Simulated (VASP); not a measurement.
# Bands of HCl along high-symmetry lines under strain

HCl, orthorhombic, space group Imm2 (No. 44), a = 4.251 Å, b = 5.748 Å and c = 4.344 Å. Calculated in VASP with the PBEsol functional (10 × 10 × 10 k-points). Changes of the cell edges count from the unstrained cell. Each panel has its zero at its own valence-band top.

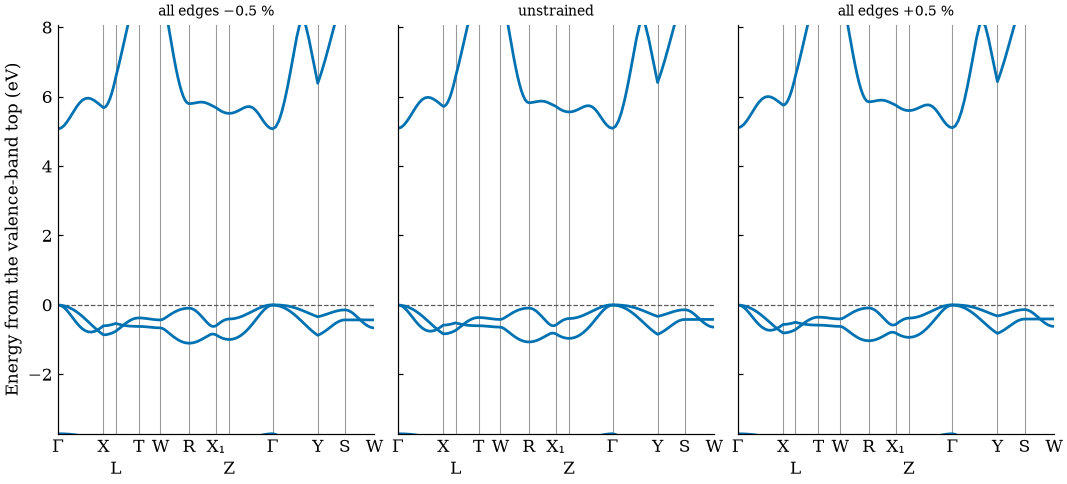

| cell | gap on the path (eV) | smallest vertical gap (eV) | valence top | conduction bottom |
| --- | --- | --- | --- | --- |
| all edges −0.5 % | 5.07 | 5.07 | Γ | Γ |
| unstrained | 5.09 | 5.09 | Γ | Γ |
| all edges +0.5 % | 5.10 | 5.10 | Γ | Γ |

The gap on this path is largest at all edges +0.5 %, 5.10 eV, and smallest at all edges −0.5 %, 5.07 eV. Gaps from PBEsol tend to fall short of measured ones, often by a third or more. The structure is taken as given: this run doesn't tell whether it is the form that the compound takes at room conditions.

What the underlying runs cost (VASP, SCF and bands, PBEsol, HCl, 2 atoms, k-mesh 10×10×10, cutoff 400 eV): 3 runs, 32 to 33 s each, on 4 MPI ranks of AMD EPYC 7R43 (Zen 3), shared host.
